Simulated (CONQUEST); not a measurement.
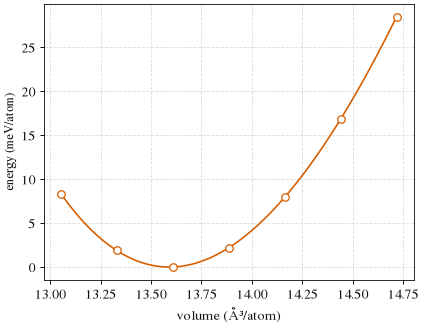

Plotted: energy against volume for CaO, space group Fm-3m (No. 225).

Structure:
```yaml
crystal:
  lattice:
    - [3.39914, 0.00000, 0.00000]
    - [0.00000, 3.39914, 0.00000]
    - [0.00000, 0.00000, 4.80711]
  atoms:
    - { symbol: Ca, position: [0.00000, 0.00000, 0.00000] }
    - { symbol: Ca, position: [0.50000, 0.50000, 0.50000] }
    - { symbol: O, position: [0.00000, 0.00000, 0.50000] }
    - { symbol: O, position: [0.50000, 0.50000, 0.00000] }
```

How it was computed, with CONQUEST 1.3: DFT in numerical atomic orbitals with pseudopotentials, no spin polarisation; energies at scaled volumes of the given cell, shape and fractions fixed, counted from the fit's minimum, third-order Birch-Murnaghan fit. Level: PBEsol.

k mesh 8×8×6; occupations Fermi–Dirac; smearing width 0.05 eV; potentials PseudoDojo NC PBEsol; program settings basis DZP, grid points 36,36,60.

This calculation gives: equilibrium volume 13.59 Å³/atom and bulk modulus 115 GPa.

Now O is replaced by Se on all its sites, which gives CaSe in the same structure. The second calculation uses k mesh 7×7×5. Predict the effect.

The equilibrium volume rises from 13.59 to 25.27 Å³/atom (+86 %) and the bulk modulus falls from 115 to 53 GPa (−54 %).

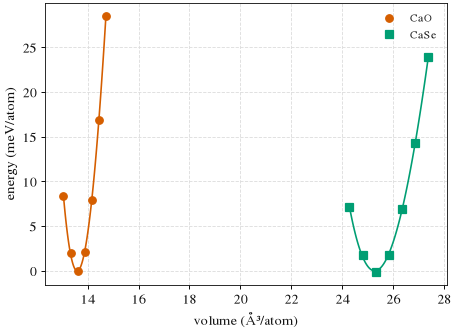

The two results together.

V0 and the bulk modulus come from third-order Birch–Murnaghan fits.

Of two timed runs behind this (PBEsol equation of state), the shorter took 12 min of wall time and the longer 17 min, on one thread of Intel Xeon 6975P-C (Granite Rapids) or Intel Xeon Platinum 8259CL (Skylake/Cascade Lake). The hosts were shared, so the times are rough.
